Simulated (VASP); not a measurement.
## BaH2: GW quasiparticle gap

Wanted: how far GW moves the Kohn-Sham levels of BaH2. The cell has space group Pnma. The start is a cell from a database of measured crystal structures.

Method: LDA; plane waves and PAW (Ba_sv_GW, H_GW), in the first sound run; inputs show where later runs differ, in VASP 6.6.1.

**1. Starting point**

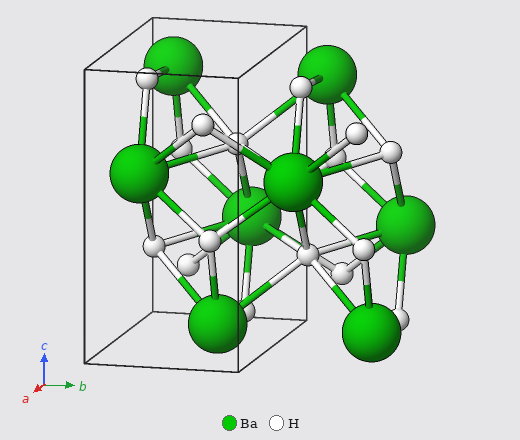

The starting structure, seen slightly off an axis (barium green, hydrogen white). 1×2×1 cells are drawn.

**2. Ground state**

The orbitals come from a self-consistent LDA run with a tight EDIFF and a narrow smearing. KPOINTS_OPT adds the bands along a path, which shows whether the mesh holds the band edges.

File INCAR:

```
SYSTEM = BaH2
PREC = Accurate
ENCUT = 320
EDIFF = 1E-08
NELM = 100
ISMEAR = 0
SIGMA = 0.01
LREAL = .FALSE.
ALGO = Normal
GGA = CA
NBANDS = 36
LORBIT = 11
LWAVE = .TRUE.
LCHARG = .FALSE.
KPAR = 2
```

File POSCAR:

```
BaH2
1.0
    6.7920000000      0.0000000000      0.0000000000
    0.0000000000      4.1680000000      0.0000000000
    0.0000000000      0.0000000000      7.8580000000
Ba H
4 8
Direct
    0.2602900000      0.2500000000      0.8886300000
    0.2397100000      0.7500000000      0.3886300000
    0.7602900000      0.2500000000      0.6113700000
    0.7397100000      0.7500000000      0.1113700000
    0.0430000000      0.2500000000      0.1740000000
    0.4570000000      0.7500000000      0.6740000000
    0.5430000000      0.2500000000      0.3260000000
    0.9570000000      0.7500000000      0.8260000000
    0.6460000000      0.2500000000      0.9135000000
    0.8540000000      0.7500000000      0.4135000000
    0.1460000000      0.2500000000      0.5865000000
    0.3540000000      0.7500000000      0.0865000000
```

File KPOINTS:

```
Automatic mesh
0
Gamma
2 4 2
0 0 0
```

File KPOINTS_OPT:

```
Line mode
8
Line-mode
Reciprocal
  0.00000000   0.00000000   0.00000000 GAMMA
  0.00000000  -0.50000000   0.00000000 X

  0.00000000  -0.50000000   0.00000000 X
 -0.50000000  -0.50000000   0.00000000 S

 -0.50000000  -0.50000000   0.00000000 S
 -0.50000000   0.00000000   0.00000000 Y

 -0.50000000   0.00000000   0.00000000 Y
  0.00000000   0.00000000   0.00000000 GAMMA

  0.00000000   0.00000000   0.00000000 GAMMA
  0.00000000   0.00000000  -0.50000000 Z

  0.00000000   0.00000000  -0.50000000 Z
  0.00000000  -0.50000000  -0.50000000 U

  0.00000000  -0.50000000  -0.50000000 U
 -0.50000000  -0.50000000  -0.50000000 R

 -0.50000000  -0.50000000  -0.50000000 R
 -0.50000000   0.00000000  -0.50000000 T

 -0.50000000   0.00000000  -0.50000000 T
  0.00000000   0.00000000  -0.50000000 Z

 -0.50000000   0.00000000   0.00000000 Y
 -0.50000000   0.00000000  -0.50000000 T

  0.00000000  -0.50000000  -0.50000000 U
  0.00000000  -0.50000000   0.00000000 X

 -0.50000000  -0.50000000   0.00000000 S
 -0.50000000  -0.50000000  -0.50000000 R
```

Potentials, in the order of the species: Ba_sv_GW and H_GW (LDA family, release 64).

Started as:

```sh
mpirun -np 16 vasp_std
```

Log:

```text
[banner, memory and clock lines left out]
running   16 mpi-ranks, on    1 nodes
 distrk:  each k-point on    8 cores,    2 groups
 distr:  one band on    1 cores,    8 groups

 POSCAR found type information on POSCAR BaH
 POSCAR found :  2 types and      12 ions
|                                                                             |
|           W    W    AA    RRRRR   N    N  II  N    N   GGGG   !!!           |
|           W    W   A  A   R    R  NN   N  II  NN   N  G    G  !!!           |
|           W    W  A    A  R    R  N N  N  II  N N  N  G       !!!           |
|           W WW W  AAAAAA  RRRRR   N  N N  II  N  N N  G  GGG   !            |
|           WW  WW  A    A  R   R   N   NN  II  N   NN  G    G                |
|           W    W  A    A  R    R  N    N  II  N    N   GGGG   !!!           |
|                                                                             |
|     For optimal performance we recommend to set                             |
|       NCORE = 2 up to number-of-cores-per-socket                            |
|     NCORE specifies how many cores store one orbital (NPAR=cpu/NCORE).      |
|     This setting can greatly improve the performance of VASP for DFT.       |
|     The default, NCORE=1 might be grossly inefficient on modern             |
|     multi-core architectures or massively parallel machines. Do your        |
|     Unfortunately you need to use the default for GW and RPA                |
|     calculations (for HF NCORE is supported but not extensively tested      |
|     yet).                                                                   |
|                                                                             |

 LDA part: xc-table for (Slater(with rela. corr.)+CA(PZ))
 , standard interpolation
|                                                                             |
|           W    W    AA    RRRRR   N    N  II  N    N   GGGG   !!!           |
|           W    W   A  A   R    R  NN   N  II  NN   N  G    G  !!!           |
|           W    W  A    A  R    R  N N  N  II  N N  N  G       !!!           |
|           W WW W  AAAAAA  RRRRR   N  N N  II  N  N N  G  GGG   !            |
|           WW  WW  A    A  R   R   N   NN  II  N   NN  G    G                |
|           W    W  A    A  R    R  N    N  II  N    N   GGGG   !!!           |
|                                                                             |
|     The number of bands has been changed from the values supplied in        |
|     The orbitals not found in the WAVECAR file will be initialized with     |
|     random numbers, which is usually adequate. For correlated               |
|     calculations, however, you should redo the groundstate calculation.     |
|     I found NBANDS = 36. Now, NBANDS = 40.                                  |
|                                                                             |

 POSCAR, INCAR and KPOINTS ok, starting setup
 FFT: planning ... GRIDC
 FFT: planning ... GRID_SOFT
 FFT: planning ... GRID
 WAVECAR not read
 entering main loop
       N       E                     dE             d eps       ncg     rms          rms(c)
DAV:   1     0.420858694630E+03    0.42086E+03   -0.12451E+04   960   0.713E+02
DAV:   2     0.869134059560E+00   -0.41999E+03   -0.39788E+03  1296   0.267E+02
DAV:   3    -0.586060477202E+02   -0.59475E+02   -0.59059E+02  1472   0.111E+02
DAV:   4    -0.602040449816E+02   -0.15980E+01   -0.15939E+01  1432   0.218E+01
DAV:   5    -0.602339650968E+02   -0.29920E-01   -0.29900E-01  1392   0.265E+00    0.430E+01
DAV:   6    -0.557195867420E+02    0.45144E+01   -0.43746E+00  1176   0.627E+00    0.299E+01
DAV:   7    -0.548233967601E+02    0.89619E+00   -0.84945E+00  1208   0.837E+00    0.201E+01
DAV:   8    -0.551822632625E+02   -0.35887E+00   -0.11050E+00  1512   0.362E+00    0.189E+01
DAV:   9    -0.548824383803E+02    0.29982E+00   -0.24115E-01  1160   0.150E+00    0.531E+00
DAV:  10    -0.547245109756E+02    0.15793E+00   -0.63159E-01  1232   0.226E+00    0.113E+01
DAV:  11    -0.547254896509E+02   -0.97868E-03   -0.35182E-02  1176   0.759E-01    0.311E+00
DAV:  12    -0.547255157614E+02   -0.26111E-04   -0.16261E-03  1472   0.167E-01    0.221E+00
DAV:  13    -0.547254964073E+02    0.19354E-04   -0.73485E-04  1240   0.104E-01    0.164E+00
DAV:  14    -0.547255209639E+02   -0.24557E-04   -0.88659E-05  1368   0.453E-02    0.177E+00
DAV:  15    -0.547254791124E+02    0.41852E-04   -0.31584E-04  1312   0.673E-02    0.800E-01
DAV:  16    -0.547254718273E+02    0.72850E-05   -0.34975E-05  1408   0.294E-02    0.240E-01
DAV:  17    -0.547254712784E+02    0.54900E-06   -0.39129E-06  1272   0.731E-03    0.670E-02
DAV:  18    -0.547254713944E+02   -0.11608E-06   -0.22005E-07  1368   0.247E-03    0.606E-02
DAV:  19    -0.547254712936E+02    0.10087E-06   -0.27546E-07  1200   0.193E-03    0.406E-03
DAV:  20    -0.547254712980E+02   -0.43960E-08   -0.56509E-08   968   0.104E-03
   1 F= -.54725471E+02 E0= -.54725471E+02  d E =-.609762E-82
 Start KPOINTS_OPT (optional k-point list driver)
k-point batch [1-12\96]
       N       E                     dE             ncg
DAV:   1     0.804741023730E+03   -0.75739E+04      960
DAV:   2    -0.420285799955E+04   -0.50076E+04     1320
DAV:   3    -0.495356315825E+04   -0.75071E+03     1512
DAV:   4    -0.497283903696E+04   -0.19276E+02     1424
DAV:   5    -0.497330098884E+04   -0.46195E+00     1512
DAV:   6    -0.497332018013E+04   -0.19191E-01     1496
DAV:   7    -0.497332035658E+04   -0.17646E-03     1456
DAV:   8    -0.497332036507E+04   -0.84868E-05     1560
DAV:   9    -0.497332036511E+04   -0.45582E-07     1208
DAV:  10    -0.497332036512E+04   -0.69940E-09      968
[...]
k-point batch [85-96\96]
       N       E                     dE             ncg
DAV:   1     0.647685826725E+03   -0.12220E+05      960
DAV:   2    -0.424147086480E+04   -0.48892E+04     1328
DAV:   3    -0.496149533949E+04   -0.72002E+03     1504
DAV:   4    -0.497926782091E+04   -0.17772E+02     1424
DAV:   5    -0.497970071552E+04   -0.43289E+00     1488
DAV:   6    -0.497971981233E+04   -0.19097E-01     1512
DAV:   7    -0.497971997623E+04   -0.16390E-03     1448
DAV:   8    -0.497971998383E+04   -0.75927E-05     1544
DAV:   9    -0.497971998391E+04   -0.82727E-07     1208
DAV:  10    -0.497971998391E+04   -0.23447E-08      984
 writing wavefunctions
```

Run time: 60 s. Hardware: 16 MPI ranks of AMD EPYC 7R43, shared host; peak memory 2.2 GiB.

Lines that name or quote the potential files are left out of all logs, and their timing lines are given in words.

Parts of OUTCAR (step 2):

```text
ion  position               nearest neighbor table
   1  0.260  0.250  0.889-
   2  0.240  0.750  0.389-
   3  0.760  0.250  0.611-
   4  0.740  0.750  0.111-
   5  0.043  0.250  0.174-
   6  0.457  0.750  0.674-
   7  0.543  0.250  0.326-
   8  0.957  0.750  0.826-
   9  0.646  0.250  0.913-
  10  0.854  0.750  0.413-
  11  0.146  0.250  0.587-
  12  0.354  0.750  0.087-

  LATTYP: Found a simple orthorhombic cell.
 ALAT       =     4.1680000000
 B/A-ratio  =     1.6295585413
 C/A-ratio  =     1.8853166987

 Subroutine GETGRP returns: Found  8 space group operations
 (whereof  2 operations were pure point group operations)

The static configuration has the point symmetry S_2 .
 The point group associated with its full space group is D_2h.

 Found     12 irreducible k-points:

   k-points           NKPTS =     12   k-points in BZ     NKDIM =     12   number of bands    NBANDS=     40

   dimension x,y,z NGX =    40 NGY =   24 NGZ =   48
   dimension x,y,z NGXF=    80 NGYF=   48 NGZF=   96

   ENCUT  =  320.0 eV  23.52 Ry    4.85 a.u.   9.91  6.08 11.46*2*pi/ulx,y,z

   NELECT =      48.0000    total number of electrons

 k-points in reciprocal lattice and weights: Automatic mesh
   0.00000000  0.00000000  0.00000000       0.062
   0.50000000  0.00000000  0.00000000       0.062
   0.00000000  0.25000000  0.00000000       0.125
   0.50000000  0.25000000  0.00000000       0.125
   0.00000000  0.50000000  0.00000000       0.062
   0.50000000  0.50000000  0.00000000       0.062
   0.00000000  0.00000000  0.50000000       0.062
   0.50000000  0.00000000  0.50000000       0.062
   0.00000000  0.25000000  0.50000000       0.125
   0.50000000  0.25000000  0.50000000       0.125
   0.00000000  0.50000000  0.50000000       0.062
   0.50000000  0.50000000  0.50000000       0.062

 average (electrostatic) potential at core
       1 -74.1219       2 -74.1219       3 -74.1219       4 -74.1219       5 -28.9438
       6 -28.9438       7 -28.9438       8 -28.9438       9 -29.0466      10 -29.0466
      11 -29.0466      12 -29.0466

 E-fermi :   1.7474

 k-point     1 :       0.0000    0.0000    0.0000
  band No.  band energies     occupation
    ...
     20       0.7323      2.00000
     21       0.8942      2.00000
     22       1.0697      2.00000
     23       1.5005      2.00000
     24       1.6127      2.00000
     25       4.9638      0.00000
     26       5.2725      0.00000
     27       5.5487      0.00000
     28       5.8808      0.00000
     29       6.1061      0.00000
    ...

 k-point     2 :       0.5000    0.0000    0.0000
  band No.  band energies     occupation
    ...
     20       0.3496      2.00000
     21       1.0678      2.00000
     22       1.0678      2.00000
     23       1.5600      2.00000
     24       1.5600      2.00000
     25       4.8188      0.00000
     26       4.8188      0.00000
     27       5.2785      0.00000
     28       5.2785      0.00000
     29       5.8790      0.00000
    ...

 k-point     3 :       0.0000    0.2500    0.0000
  band No.  band energies     occupation
    ...
     20       0.7825      2.00000
     21       0.8418      2.00000
     22       1.0753      2.00000
     23       1.1052      2.00000
     24       1.1923      2.00000
     25       4.7169      0.00000
     26       4.8780      0.00000
     27       5.4734      0.00000
     28       5.7717      0.00000
     29       5.8911      0.00000
    ...

  Total       -4.5458885     -5.9688016     -4.0505490      0.0000000      0.0000000      0.0000000
  in kB      -32.7410010    -42.9892939    -29.1734012      0.0000000      0.0000000      0.0000000
  external PRESSURE =     -34.9678987 kB  Pullay stress =       0.0000000 kB

  energy-cutoff  :      320.00
  volume of cell :      222.45
      direct lattice vectors                 reciprocal lattice vectors
     6.792000000  0.000000000  0.000000000     0.147232038  0.000000000  0.000000000
     0.000000000  4.168000000  0.000000000     0.000000000  0.239923225  0.000000000
     0.000000000  0.000000000  7.858000000     0.000000000  0.000000000  0.127258844

 POSITION                                       TOTAL-FORCE (eV/Angst)
 -----------------------------------------------------------------------------------
      1.76789      1.04200      6.98285         0.066362      0.000000      0.118024
      1.62811      3.12600      3.05385        -0.066362      0.000000      0.118024
      5.16389      1.04200      4.80415         0.066362      0.000000     -0.118024
      5.02411      3.12600      0.87515        -0.066362     -0.000000     -0.118024
      0.29206      1.04200      1.36729        -0.134865     -0.000000      0.112088
      3.10394      3.12600      5.29629         0.134865     -0.000000      0.112088
      3.68806      1.04200      2.56171        -0.134865     -0.000000     -0.112088
      6.49994      3.12600      6.49071         0.134865     -0.000000     -0.112088
      4.38763      1.04200      7.17828        -0.060362     -0.000000      0.306626
      5.80037      3.12600      3.24928         0.060362     -0.000000      0.306626
      0.99163      1.04200      4.60872        -0.060362     -0.000000     -0.306626
      2.40437      3.12600      0.67972         0.060362     -0.000000     -0.306626
 -----------------------------------------------------------------------------------
    total drift:                                0.000000     -0.000000      0.000000

  FREE ENERGIE OF THE ION-ELECTRON SYSTEM (eV)
  ---------------------------------------------------
  free  energy   TOTEN  =       -54.7254712980 eV

  energy  without entropy=      -54.7254712980  energy(sigma->0) =      -54.72547130

 total charge
# of ion       s       p       d       f       tot
--------------------------------------------------
    1        2.668   5.666   0.289   0.026   8.649
    2        2.668   5.666   0.289   0.026   8.649
    3        2.668   5.666   0.289   0.026   8.649
    4        2.668   5.666   0.289   0.026   8.649
    5        0.491   0.001   0.000   0.000   0.492
    6        0.491   0.001   0.000   0.000   0.492
    7        0.491   0.001   0.000   0.000   0.492
    8        0.491   0.001   0.000   0.000   0.492
    9        0.529   0.002   0.000   0.000   0.531
   10        0.529   0.002   0.000   0.000   0.531
   11        0.529   0.002   0.000   0.000   0.531
   12        0.529   0.002   0.000   0.000   0.531
--------------------------------------------------
tot         14.754  22.677   1.157   0.104  38.692

[... 3 further parts left out ...]
```

This step gave:

```yaml
free_energy_toten: -54.7255 eV
fermi_energy: 1.747 eV
pressure: -3.497 GPa
least_gap_on_mesh_and_path: 2.602 eV
least_direct_gap_on_mesh_and_path: 3.151 eV
```

The highest empty bands on the path are converged less tightly, to about 0.1 eV. Electronic bands along the path, in eV, zero at the valence-band top; v1 is the highest filled band, c1 the lowest empty one:

| point | v4 | v3 | v2 | v1 | c1 | c2 | c3 | c4 |
| --- | --- | --- | --- | --- | --- | --- | --- | --- |
| Γ | -0.74 | -0.56 | -0.13 | -0.02 | 3.33 | 3.64 | 3.92 | 4.25 |
| X | -0.86 | -0.86 | -0.84 | -0.84 | 3.18 | 3.18 | 3.26 | 3.26 |
| S | -0.73 | -0.73 | -0.73 | -0.73 | 2.97 | 2.97 | 2.97 | 2.97 |
| Y | -0.56 | -0.56 | -0.07 | -0.07 | 3.19 | 3.19 | 3.65 | 3.65 |
| Γ | -0.74 | -0.56 | -0.13 | -0.02 | 3.33 | 3.64 | 3.92 | 4.25 |
| Z | -0.50 | -0.50 | -0.25 | -0.25 | 3.12 | 3.12 | 3.51 | 3.51 |
| U | -1.05 | -1.05 | -0.47 | -0.47 | 3.41 | 3.41 | 4.07 | 4.07 |
| R | -0.57 | -0.57 | -0.57 | -0.57 | 3.28 | 3.28 | 3.28 | 3.28 |
| T | -0.68 | -0.68 | -0.40 | -0.40 | 3.11 | 3.11 | 3.24 | 3.24 |
| Z | -0.50 | -0.50 | -0.25 | -0.25 | 3.12 | 3.12 | 3.51 | 3.51 |
| jump to Y | -0.56 | -0.56 | -0.07 | -0.07 | 3.19 | 3.19 | 3.65 | 3.65 |
| T | -0.68 | -0.68 | -0.40 | -0.40 | 3.11 | 3.11 | 3.24 | 3.24 |
| jump to U | -1.05 | -1.05 | -0.47 | -0.47 | 3.41 | 3.41 | 4.07 | 4.07 |
| X | -0.86 | -0.86 | -0.84 | -0.84 | 3.18 | 3.18 | 3.26 | 3.26 |
| jump to S | -0.73 | -0.73 | -0.73 | -0.73 | 2.97 | 2.97 | 2.97 | 2.97 |
| R | -0.57 | -0.57 | -0.57 | -0.57 | 3.28 | 3.28 | 3.28 | 3.28 |

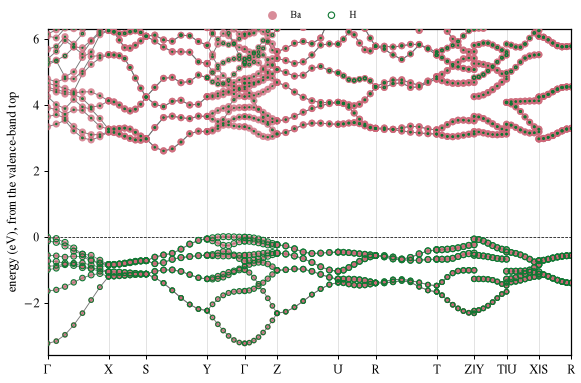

Electronic bands along the path; dots are coloured as in the legend, and their area grows with the weight.

The cell has a gap of 2.60 eV on mesh and path and a pressure of -3.5 GPa, which holds the misfit of the given cell and coordinates with this functional, and any error of cutoff, mesh and data sets. Spin-orbit coupling is left out, which can shift or reorder these edges. Forces of up to 0.31 eV/Å remain in these settings.

[end of part 1 of 5]

[Lines on the potential files, build, host, timing and source positions are cut from VASP's logs without a mark.]

[Logs are printed without paths, hosts, clocks, repeated set-up lines and the standing remarks that a program may print on its own settings, such as how far it seeks lower states.]

[Hosts, paths, dates, database ids (printed as entryN), source tags and the programs' standing remarks are cut or masked in the printed files.]

[Pressures printed for these runs are not shown converged in the cutoff: they can be off by several GPa and have the wrong sign.]

[In band tables of VASP the shares of atoms and orbitals are scaled to a sum of 1 inside the atoms' spheres.]
